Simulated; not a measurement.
**BaTiO3: a frozen normal mode**

Aim: for BaTiO3, trace the energy along mode 17.

Method: DFT PBE+U, scalar-relativistic, plane waves, PAW.

2 further runs of the same task are left out: 2 set aside as unsound or not needed. Runs told in other sessions of the task aren't counted.

## Step 1: Starting point

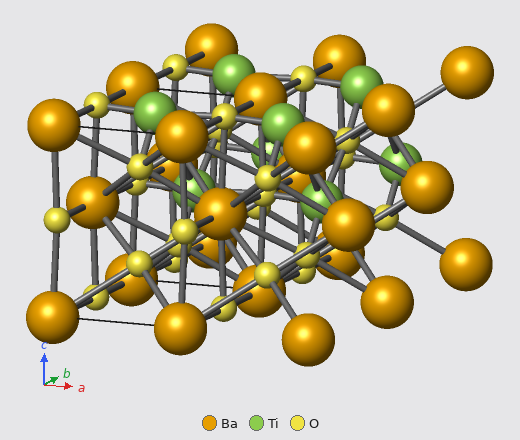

Start, viewed slightly off an axis; barium amber, titanium green, oxygen yellow. 2×2×1 cells are drawn.

Coordinates:

```
Ba Ti O
1.0
     0.00000   -2.87328   -2.88592
    -4.00822    2.87328   -2.88592
     4.00822    2.87328   -2.88592
Ba Ti O
2 2 6
Direct
  0.99192 0.99596 0.99596
  0.99192 0.49596 0.49596
  0.48029 0.99015 0.49015
  0.48029 0.49015 0.99015
  0.50837 0.25419 0.25419
  0.50837 0.75419 0.75419
  0.50619 0.75850 0.25850
  0.50619 0.25850 0.75850
  0.01700 0.00310 0.50310
  0.01700 0.50310 0.00310
```

It is built from the cell relaxed beforehand with the same method (13.29 Å³/atom).

## Step 2: Zero of energy

The cell is repeated 2 times, 10 atoms in all. Reference values: F = -20312.2619 eV; pressure 0.01 GPa; largest force 0.006 eV/Å; gap on the mesh 2.52 eV. It was computed beforehand with the settings of the runs below.

## Step 3: The scan: a frozen normal mode

Mode 17 of the phonon run on this cell, counted from the lowest, is frozen in: each atom moves by x times its row below, so x is the largest displacement.

```
atom     ux      uy      uz
 Ba1  0.000   0.000  -0.047
 Ba2  0.000   0.000  -0.047
 Ti3  0.000  -0.004   0.717
 Ti4  0.000  -0.004   0.717
  O5  0.000  -0.008  -1.000
  O6  0.000  -0.008  -1.000
  O7  0.000   0.156  -0.363
  O8  0.000   0.156  -0.363
  O9  0.000  -0.138  -0.375
 O10  0.000  -0.138  -0.375
```

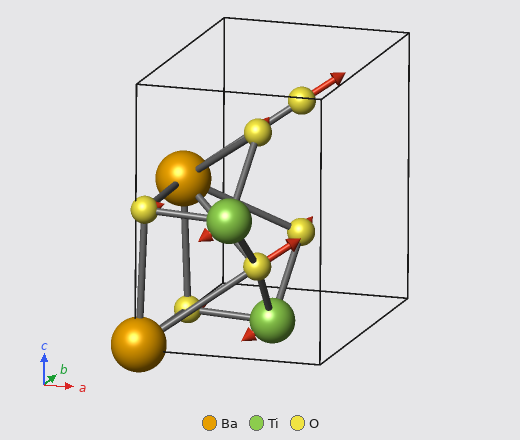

The mode's pattern as arrows, enlarged. Each atom of the cell is drawn once.

## Step 4: At x = -0.120 Å

File input.yaml:

```yaml
crystal:
  lattice:
    - [0.0, -2.8732815214, -2.8859185184]
    - [-4.0082193262, 2.8732815214, -2.8859185184]
    - [4.0082193262, 2.8732815214, -2.8859185184]
  atoms:
    - { symbol: Ba, position: [0.9909416189, 0.9954670975, 0.9954670975] }
    - { symbol: Ba, position: [0.9909416189, 0.4954670975, 0.4954670975] }
    - { symbol: Ti, position: [0.4951107149, 0.9976378044, 0.4976378044] }
    - { symbol: Ti, position: [0.4951107149, 0.4976378044, 0.9976378044] }
    - { symbol: O, position: [0.487423877, 0.2438712432, 0.2438712432] }
    - { symbol: O, position: [0.487423877, 0.7438712432, 0.7438712432] }
    - { symbol: O, position: [0.5019002836, 0.7530926749, 0.2530926749] }
    - { symbol: O, position: [0.5019002836, 0.2530926749, 0.7530926749] }
    - { symbol: O, position: [0.006324656, 0.0006456811, 0.5006456811] }
    - { symbol: O, position: [0.006324656, 0.5006456811, 0.0006456811] }
basis:
  ecutwfc: 420
kpoints:
  mp_grid: { grid: [6, 4, 4] }
hamiltonian:
  xc: pbe
  hubbard: { sites: [{ species: Ti, l: d, u_eff: 4.0 }] }
scf:
  occupations: { method: gaussian, width: 0.05 }
output:
  forces: true
  stress: true
  eigenvalues: true
```

Launch:

```
$ dft run input.yaml --threads 2 --pin off --max-ram 5120MiB --backend cpu --events-out ev --progress --plain --runs-dir out
```

What it wrote, cut to the lines that bear on the results:

```text
Warning: RAYON_NUM_THREADS=2 ignored (pool sized by the plan → 2); use --threads N
Ba: projections on atomic orbitals take those of the free atom [Kr 4d10] 5s2 5p6 6s2, of charge +0.00 (hamiltonian.pseudopotentials.projection_atoms); the dataset's partial waves leave at most 9.7e-6 of an orbital's norm unspanned inside its sphere
Ti: projections on atomic orbitals take those of the free atom [Ne] 3s2 3p6 3d2 4s2, of charge +0.00 (hamiltonian.pseudopotentials.projection_atoms); the dataset's partial waves leave at most 4.1e-7 of an orbital's norm unspanned inside its sphere
O: projections on atomic orbitals take those of the free atom [He] 2s2 2p4, of charge +0.00 (hamiltonian.pseudopotentials.projection_atoms); the dataset's partial waves leave at most 1.9e-8 of an orbital's norm unspanned inside its sphere
[...]
Pseudopotentials: kind: paw
Pseudopotential: Ba, paw, valence charge 10, recommended cutoff 420 eV (normal), Ba.paw
Pseudopotential: Ti, paw, valence charge 12, recommended cutoff 420 eV (normal), Ti.paw
Pseudopotential: O, paw, valence charge 6, recommended cutoff 420 eV (normal), O.paw
Functional definition: PBE
[...]
Crystal: 10 atoms, lattice volume = 132.946 Å³
Basis set: ecut = 420 eV, 2625 PW (Γ), exchange–correlation on 60×80×80 points (8 copies of the dense FFT grid, shifted against one another)
Bands: 50, of which v1, the nominal top of the filled ones, is band 40 counted from 1 (39 counted from 0)
Symmetry: 4 space group operations
Space group: Pm (ITA 6), of the structure as read, at distance tolerance 5.1e-5 Å
k-points: 34 of 96 (time reversal used)
[...]
SCF iter   1: F=—  HF=-20313.768646 eV  |F-HF|=—  |Δ(HF+E_count)|=         —  Δρ=6.10e-2  dr2=7.45e0  ethr=3.10e-3  ⟨swp⟩=8.3  Hψ=7813  notcnv=0
[...]
SCF iter  10: F=-20312.154256 eV  HF=-20312.154256 eV  |F-HF|=2.91e-9  |Δ(HF+E_count)|=   1.04e-7  Δρ=2.19e-6  dr2=6.77e-9  ethr=1.25e-10  ⟨swp⟩=12.8  Hψ=9215  notcnv=0
[...]
SCF converged after 10 iterations
Free energy (F): -20312.154256 eV
[...]
E sigma→0 (E₀):  -20312.154256 eV
Fermi energy:    11.090425 eV
[...]
--- Forces (eV/Å), atoms counted from 1 ---
  atom   1  Ba     0.00000000     0.00076862    -0.21476654
  atom   2  Ba     0.00000000     0.00076862    -0.21476654
  atom   3  Ti     0.00000000    -0.00013410     0.43214303
  atom   4  Ti     0.00000000    -0.00013410     0.43214303
  atom   5  O      0.00000000    -0.00465867    -0.46092063
  atom   6  O      0.00000000    -0.00465867    -0.46092063
  atom   7  O     -0.00000000    -0.21300301     0.12737888
  atom   8  O     -0.00000000    -0.21300301     0.12737888
[...]
--- Stress (GPa, compression-positive) ---
       -0.431497       0.000000       0.000000
        0.000000      -2.524094       0.009260
        0.000000       0.009260      -3.614908
  P = ⅓ Tr σ = -2.1902 GPa (-21.902 kbar)
--- Band table (eV; the first three rows and the last of 34) ---
[...]
Occupation matrices written to <dir>
```

It took 19 s on 2 threads of Arm Neoverse V2, shared host; peak memory 0.59 GiB.

## Step 5: Point x = 0.090 Å

File input.yaml:

```yaml
crystal:
  lattice:
    - [0.0, -2.8732815214, -2.8859185184]
    - [-4.0082193262, 2.8732815214, -2.8859185184]
    - [4.0082193262, 2.8732815214, -2.8859185184]
  atoms:
    - { symbol: Ba, position: [0.9926586855, 0.9963321267, 0.9963321267] }
    - { symbol: Ba, position: [0.9926586855, 0.4963321267, 0.4963321267] }
    - { symbol: Ti, position: [0.4691756892, 0.9845260094, 0.4845260094] }
    - { symbol: Ti, position: [0.4691756892, 0.4845260094, 0.9845260094] }
    - { symbol: O, position: [0.5240851651, 0.261923104, 0.261923104] }
    - { symbol: O, position: [0.5240851651, 0.761923104, 0.761923104] }
    - { symbol: O, position: [0.5094115817, 0.7625562477, 0.2625562477] }
    - { symbol: O, position: [0.5094115817, 0.2625562477, 0.7625562477] }
    - { symbol: O, position: [0.0250080158, 0.0049341363, 0.5049341363] }
    - { symbol: O, position: [0.0250080158, 0.5049341363, 0.0049341363] }
basis:
  ecutwfc: 420
kpoints:
  mp_grid: { grid: [6, 4, 4] }
hamiltonian:
  xc: pbe
  hubbard: { sites: [{ species: Ti, l: d, u_eff: 4.0 }] }
scf:
  occupations: { method: gaussian, width: 0.05 }
output:
  forces: true
  stress: true
  eigenvalues: true
```

Launch:

```
$ dft run input.yaml --threads 2 --pin off --max-ram 5120MiB --backend cpu --events-out ev --progress --plain --runs-dir out
```

What it wrote, cut to the lines that bear on the results:

```text
[...]
SCF converged after 9 iterations
Free energy (F): -20312.123251 eV
[...]
E sigma→0 (E₀):  -20312.123251 eV
Fermi energy:    11.435127 eV
[...]
--- Forces (eV/Å), atoms counted from 1 ---
  atom   1  Ba     0.00000000    -0.00061381     0.15273555
  atom   2  Ba     0.00000000    -0.00061381     0.15273555
  atom   3  Ti     0.00000000     0.00936350    -1.33386691
  atom   4  Ti     0.00000000     0.00936350    -1.33386691
  atom   5  O      0.00000000     0.00299810     0.44379578
  atom   6  O      0.00000000     0.00299810     0.44379578
  atom   7  O      0.00000000    -0.29236893     0.36921485
  atom   8  O      0.00000000    -0.29236893     0.36921485
[...]
--- Stress (GPa, compression-positive) ---
        0.137134       0.000000       0.000000
        0.000000       4.294968      -0.036029
        0.000000      -0.036029       5.157367
  P = ⅓ Tr σ = 3.1965 GPa (31.965 kbar)
--- Band table (eV; the first three rows and the last of 34) ---
[...]
Occupation matrices written to <dir>
```

Wall time 19 s (2 threads of Arm Neoverse V2, shared host); peak memory 0.59 GiB.

## Step 6: At x = -0.060 Å

File input.yaml:

```yaml
crystal:
  lattice:
    - [0.0, -2.8732815214, -2.8859185184]
    - [-4.0082193262, 2.8732815214, -2.8859185184]
    - [4.0082193262, 2.8732815214, -2.8859185184]
  atoms:
    - { symbol: Ba, position: [0.9914322094, 0.9957142487, 0.9957142487] }
    - { symbol: Ba, position: [0.9914322094, 0.4957142487, 0.4957142487] }
    - { symbol: Ti, position: [0.4877007076, 0.9938915773, 0.4938915773] }
    - { symbol: Ti, position: [0.4877007076, 0.4938915773, 0.9938915773] }
    - { symbol: O, position: [0.4978985307, 0.2490289177, 0.2490289177] }
    - { symbol: O, position: [0.4978985307, 0.7490289177, 0.7490289177] }
    - { symbol: O, position: [0.5040463687, 0.7557965529, 0.2557965529] }
    - { symbol: O, position: [0.5040463687, 0.2557965529, 0.7557965529] }
    - { symbol: O, position: [0.0116627588, 0.001870954, 0.501870954] }
    - { symbol: O, position: [0.0116627588, 0.501870954, 0.001870954] }
basis:
  ecutwfc: 420
kpoints:
  mp_grid: { grid: [6, 4, 4] }
hamiltonian:
  xc: pbe
  hubbard: { sites: [{ species: Ti, l: d, u_eff: 4.0 }] }
scf:
  occupations: { method: gaussian, width: 0.05 }
output:
  forces: true
  stress: true
  eigenvalues: true
```

Launch:

```
$ dft run input.yaml --threads 2 --pin off --max-ram 5120MiB --backend cpu --events-out ev --progress --plain --runs-dir out
```

What it wrote, cut to the lines that bear on the results:

```text
[...]
SCF converged after 10 iterations
Free energy (F): -20312.225865 eV
[...]
E sigma→0 (E₀):  -20312.225865 eV
Fermi energy:    11.145954 eV
[...]
--- Forces (eV/Å), atoms counted from 1 ---
  atom   1  Ba     0.00000000     0.00036869    -0.11118582
  atom   2  Ba     0.00000000     0.00036869    -0.11118582
  atom   3  Ti     0.00000000    -0.00216824     0.37665204
  atom   4  Ti     0.00000000    -0.00216824     0.37665204
  atom   5  O      0.00000000    -0.00192696    -0.24596013
  atom   6  O      0.00000000    -0.00192696    -0.24596013
  atom   7  O      0.00000000    -0.04274645    -0.00734519
  atom   8  O      0.00000000    -0.04274645    -0.00734519
[...]
--- Stress (GPa, compression-positive) ---
       -0.173389       0.000000       0.000000
        0.000000      -1.616963       0.008027
        0.000000       0.008027      -2.281604
  P = ⅓ Tr σ = -1.3573 GPa (-13.573 kbar)
--- Band table (eV; the first three rows and the last of 34) ---
[...]
Occupation matrices written to <dir>
```

Wall time 18 s (2 threads of Arm Neoverse V2, shared host); peak memory 0.59 GiB.

## Step 7: Point x = 0.030 Å

File input.yaml:

```yaml
crystal:
  lattice:
    - [0.0, -2.8732815214, -2.8859185184]
    - [-4.0082193262, 2.8732815214, -2.8859185184]
    - [4.0082193262, 2.8732815214, -2.8859185184]
  atoms:
    - { symbol: Ba, position: [0.992168095, 0.9960849755, 0.9960849755] }
    - { symbol: Ba, position: [0.992168095, 0.4960849755, 0.4960849755] }
    - { symbol: Ti, position: [0.4765856965, 0.9882722365, 0.4882722365] }
    - { symbol: Ti, position: [0.4765856965, 0.4882722365, 0.9882722365] }
    - { symbol: O, position: [0.5136105114, 0.2567654295, 0.2567654295] }
    - { symbol: O, position: [0.5136105114, 0.7567654295, 0.7567654295] }
    - { symbol: O, position: [0.5072654965, 0.7598523698, 0.2598523698] }
    - { symbol: O, position: [0.5072654965, 0.2598523698, 0.7598523698] }
    - { symbol: O, position: [0.019669913, 0.0037088634, 0.5037088634] }
    - { symbol: O, position: [0.019669913, 0.5037088634, 0.0037088634] }
basis:
  ecutwfc: 420
kpoints:
  mp_grid: { grid: [6, 4, 4] }
hamiltonian:
  xc: pbe
  hubbard: { sites: [{ species: Ti, l: d, u_eff: 4.0 }] }
scf:
  occupations: { method: gaussian, width: 0.05 }
output:
  forces: true
  stress: true
  eigenvalues: true
```

Launch:

```
$ dft run input.yaml --threads 2 --pin off --max-ram 5120MiB --backend cpu --events-out ev --progress --plain --runs-dir out
```

What it wrote, cut to the lines that bear on the results:

```text
Warning: RAYON_NUM_THREADS=2 ignored (pool sized by the plan → 2); use --threads N
Ba: projections on atomic orbitals take those of the free atom [Kr 4d10] 5s2 5p6 6s2, of charge +0.00 (hamiltonian.pseudopotentials.projection_atoms); the dataset's partial waves leave at most 9.7e-6 of an orbital's norm unspanned inside its sphere
Ti: projections on atomic orbitals take those of the free atom [Ne] 3s2 3p6 3d2 4s2, of charge +0.00 (hamiltonian.pseudopotentials.projection_atoms); the dataset's partial waves leave at most 4.1e-7 of an orbital's norm unspanned inside its sphere
O: projections on atomic orbitals take those of the free atom [He] 2s2 2p4, of charge +0.00 (hamiltonian.pseudopotentials.projection_atoms); the dataset's partial waves leave at most 1.9e-8 of an orbital's norm unspanned inside its sphere
[...]
Pseudopotentials: kind: paw
[...]
SCF converged after 10 iterations
Free energy (F): -20312.249571 eV
[...]
E sigma→0 (E₀):  -20312.249571 eV
Fermi energy:    11.296830 eV
[...]
--- Forces (eV/Å), atoms counted from 1 ---
  atom   1  Ba     0.00000000    -0.00022574     0.04896887
  atom   2  Ba     0.00000000    -0.00022574     0.04896887
  atom   3  Ti     0.00000000     0.00108856    -0.32951255
  atom   4  Ti     0.00000000     0.00108856    -0.32951255
  atom   5  O      0.00000000     0.00123678     0.13546330
  atom   6  O      0.00000000     0.00123678     0.13546330
  atom   7  O      0.00000000    -0.04459587     0.07222055
  atom   8  O      0.00000000    -0.04459587     0.07222055
[...]
--- Stress (GPa, compression-positive) ---
        0.042074       0.000000       0.000000
        0.000000       1.149315      -0.009284
        0.000000      -0.009284       1.540417
  P = ⅓ Tr σ = 0.9106 GPa (9.106 kbar)
--- Band table (eV; the first three rows and the last of 34) ---
[...]
Occupation matrices written to <dir>
```

Run time: 17 s. Hardware: 2 threads of Arm Neoverse V2, shared host; peak memory 0.59 GiB.

## Step 8: Variant: xc r2scan, preconditioner none, ecutwfc left out

input.yaml, as its differences from that of step 7:

```diff
@@ -16,4 +16,2 @@
     - { symbol: O, position: [0.019669913, 0.5037088634, 0.0037088634] }
-basis:
-  ecutwfc: 420
 kpoints:
@@ -21,3 +19,3 @@
 hamiltonian:
-  xc: pbe
+  xc: r2scan
   hubbard: { sites: [{ species: Ti, l: d, u_eff: 4.0 }] }
@@ -25,5 +23,6 @@
   occupations: { method: gaussian, width: 0.05 }
+  mixing: { preconditioner: none }
 output:
   forces: true
+  eigenvalues: true
   stress: true
-  eigenvalues: true
```

Launch:

```
$ dft run input.yaml --threads 2 --pin off --max-ram 5120MiB --backend cpu --events-out ev --progress --plain --runs-dir out
```

What it wrote, cut to the lines that bear on the results:

```text
Warning: RAYON_NUM_THREADS=2 ignored (pool sized by the plan → 2); use --threads N
Ba: projections on atomic orbitals take those of the free atom [Kr 4d10] 5s2 5p6 6s2, of charge +0.00 (hamiltonian.pseudopotentials.projection_atoms); the dataset's partial waves leave at most 9.7e-6 of an orbital's norm unspanned inside its sphere
Ti: projections on atomic orbitals take those of the free atom [Ne] 3s2 3p6 3d2 4s2, of charge +0.00 (hamiltonian.pseudopotentials.projection_atoms); the dataset's partial waves leave at most 4.1e-7 of an orbital's norm unspanned inside its sphere
O: projections on atomic orbitals take those of the free atom [He] 2s2 2p4, of charge +0.00 (hamiltonian.pseudopotentials.projection_atoms); the dataset's partial waves leave at most 1.9e-8 of an orbital's norm unspanned inside its sphere
[...]
Pseudopotentials: kind: paw
[...]
SCF converged after 10 iterations
Free energy (F): -20360.831531 eV
[...]
E sigma→0 (E₀):  -20360.831531 eV
Fermi energy:    11.185435 eV
[...]
--- Forces (eV/Å), atoms counted from 1 ---
  atom   1  Ba     0.00000000    -0.00024240     0.03356855
  atom   2  Ba     0.00000000    -0.00024240     0.03356855
  atom   3  Ti     0.00000000     0.00132931    -0.32675966
  atom   4  Ti     0.00000000     0.00132931    -0.32675966
  atom   5  O      0.00000000     0.00125674     0.20138314
  atom   6  O      0.00000000     0.00125674     0.20138314
  atom   7  O      0.00000000     0.03390752     0.04537429
  atom   8  O      0.00000000     0.03390752     0.04537429
[...]
--- Stress (GPa, compression-positive) ---
       -3.072110       0.000000       0.000000
        0.000000      -2.037246      -0.009268
        0.000000      -0.009268      -1.547756
  P = ⅓ Tr σ = -2.2190 GPa (-22.190 kbar)
--- Band table (eV; the first three rows and the last of 34) ---
[...]
Occupation matrices written to <dir>
```

Run time: 43 s. Hardware: 2 threads of Arm Neoverse V2, shared host; peak memory 0.87 GiB.

```tsv
run	ending	energy change	pressure (GPa)	gap (eV)	force (eV/Å)	cycles	time
step 7	converged	-	0.9	2.64	0.33	10	17 s
variant	converged	not comparable	-2.2	3.05	0.33	10	43 s
```

Total energies don't compare across a change of functional; the pressure goes from 0.9 to -2.2 GPa and the gap on the mesh goes from 2.64 to 3.05 eV. The cutoff changed too. Cost: 43 s against 17 s.

## Step 9: x = 0.120 Å

File input.yaml:

```yaml
crystal:
  lattice:
    - [0.0, -2.8732815214, -2.8859185184]
    - [-4.0082193262, 2.8732815214, -2.8859185184]
    - [4.0082193262, 2.8732815214, -2.8859185184]
  atoms:
    - { symbol: Ba, position: [0.9929039807, 0.9964557023, 0.9964557023] }
    - { symbol: Ba, position: [0.9929039807, 0.4964557023, 0.4964557023] }
    - { symbol: Ti, position: [0.4654706855, 0.9826528958, 0.4826528958] }
    - { symbol: Ti, position: [0.4654706855, 0.4826528958, 0.9826528958] }
    - { symbol: O, position: [0.529322492, 0.2645019412, 0.2645019412] }
    - { symbol: O, position: [0.529322492, 0.7645019412, 0.7645019412] }
    - { symbol: O, position: [0.5104846242, 0.7639081867, 0.2639081867] }
    - { symbol: O, position: [0.5104846242, 0.2639081867, 0.7639081867] }
    - { symbol: O, position: [0.0276770672, 0.0055467727, 0.5055467727] }
    - { symbol: O, position: [0.0276770672, 0.5055467727, 0.0055467727] }
basis:
  ecutwfc: 420
kpoints:
  mp_grid: { grid: [6, 4, 4] }
hamiltonian:
  xc: pbe
  hubbard: { sites: [{ species: Ti, l: d, u_eff: 4.0 }] }
scf:
  occupations: { method: gaussian, width: 0.05 }
output:
  forces: true
  stress: true
  eigenvalues: true
```

Launch:

```
$ dft run input.yaml --threads 2 --pin off --max-ram 5120MiB --backend cpu --events-out ev --progress --plain --runs-dir out
```

What it wrote, cut to the lines that bear on the results:

```text
[...]
SCF converged after 10 iterations
Free energy (F): -20311.991509 eV
[...]
E sigma→0 (E₀):  -20311.991509 eV
Fermi energy:    11.514280 eV
[...]
--- Forces (eV/Å), atoms counted from 1 ---
  atom   1  Ba    -0.00000000    -0.00081266     0.20160892
  atom   2  Ba    -0.00000000    -0.00081266     0.20160892
  atom   3  Ti    -0.00000000     0.01613234    -2.01036704
  atom   4  Ti    -0.00000000     0.01613234    -2.01036704
  atom   5  O      0.00000000     0.00381041     0.61602632
  atom   6  O      0.00000000     0.00381041     0.61602632
  atom   7  O      0.00000000    -0.50775583     0.59861299
  atom   8  O      0.00000000    -0.50775583     0.59861299
[...]
--- Stress (GPa, compression-positive) ---
        0.194129       0.000000       0.000000
        0.000000       6.375954      -0.055570
        0.000000      -0.055570       7.239744
  P = ⅓ Tr σ = 4.6033 GPa (46.033 kbar)
--- Band table (eV; the first three rows and the last of 34) ---
[...]
Occupation matrices written to <dir>
```

Wall time 20 s (2 threads of Arm Neoverse V2, shared host); peak memory 0.59 GiB.

## Step 10: Changing settings: occupations.method tetrahedron_uncorrected, preconditioner none, width left out

input.yaml, as its differences from that of step 9:

```diff
@@ -24,6 +24,7 @@
 scf:
-  occupations: { method: gaussian, width: 0.05 }
+  occupations: { method: tetrahedron_uncorrected }
+  mixing: { preconditioner: none }
 output:
   forces: true
+  eigenvalues: true
   stress: true
-  eigenvalues: true
```

Launch:

```
$ dft run input.yaml --threads 2 --pin off --max-ram 5120MiB --backend cpu --events-out ev --progress --plain --runs-dir out
```

What it wrote, cut to the lines that bear on the results:

```text
Warning: RAYON_NUM_THREADS=2 ignored (pool sized by the plan → 2); use --threads N
Ba: projections on atomic orbitals take those of the free atom [Kr 4d10] 5s2 5p6 6s2, of charge +0.00 (hamiltonian.pseudopotentials.projection_atoms); the dataset's partial waves leave at most 9.7e-6 of an orbital's norm unspanned inside its sphere
Ti: projections on atomic orbitals take those of the free atom [Ne] 3s2 3p6 3d2 4s2, of charge +0.00 (hamiltonian.pseudopotentials.projection_atoms); the dataset's partial waves leave at most 4.1e-7 of an orbital's norm unspanned inside its sphere
O: projections on atomic orbitals take those of the free atom [He] 2s2 2p4, of charge +0.00 (hamiltonian.pseudopotentials.projection_atoms); the dataset's partial waves leave at most 1.9e-8 of an orbital's norm unspanned inside its sphere
band count auto-derived: 51 (N_el = 80.0; filled up to band 40; 50 by the electrons, moments and atoms)
[...]
SCF converged after 10 iterations
Free energy (F): -20311.991509 eV
[...]
E sigma→0 (E₀):  -20311.991509 eV
Fermi energy:    9.983777 eV
[...]
--- Forces (eV/Å), atoms counted from 1 ---
  atom   1  Ba    -0.00000000    -0.00081457     0.20160424
  atom   2  Ba    -0.00000000    -0.00081457     0.20160424
  atom   3  Ti     0.00000000     0.01613318    -2.01035092
  atom   4  Ti     0.00000000     0.01613318    -2.01035092
  atom   5  O      0.00000000     0.00381057     0.61600271
  atom   6  O      0.00000000     0.00381057     0.61600271
  atom   7  O      0.00000000    -0.50777009     0.59862100
  atom   8  O      0.00000000    -0.50777009     0.59862100
[...]
--- Stress (GPa, compression-positive) ---
        0.194203       0.000000       0.000000
        0.000000       6.376091      -0.055570
        0.000000      -0.055570       7.239820
  P = ⅓ Tr σ = 4.6034 GPa (46.034 kbar)
--- Band table (eV; the first three rows and the last of 34) ---
[...]
Occupation matrices written to <dir>
```

Wall time 21 s (2 threads of Arm Neoverse V2, shared host); peak memory 0.58 GiB.

```tsv
run	ending	energy change	pressure (GPa)	gap (eV)	force (eV/Å)	cycles	time
step 9	converged	0	4.6	3.06	2.01	10	20 s
variant	converged	0.0 meV/atom (σ→0)	4.6	3.06	2.01	10	21 s
```

The changed input (smearing and mixing) leaves the energy the same to the digits printed.

(Continued in part 2 of 2.)
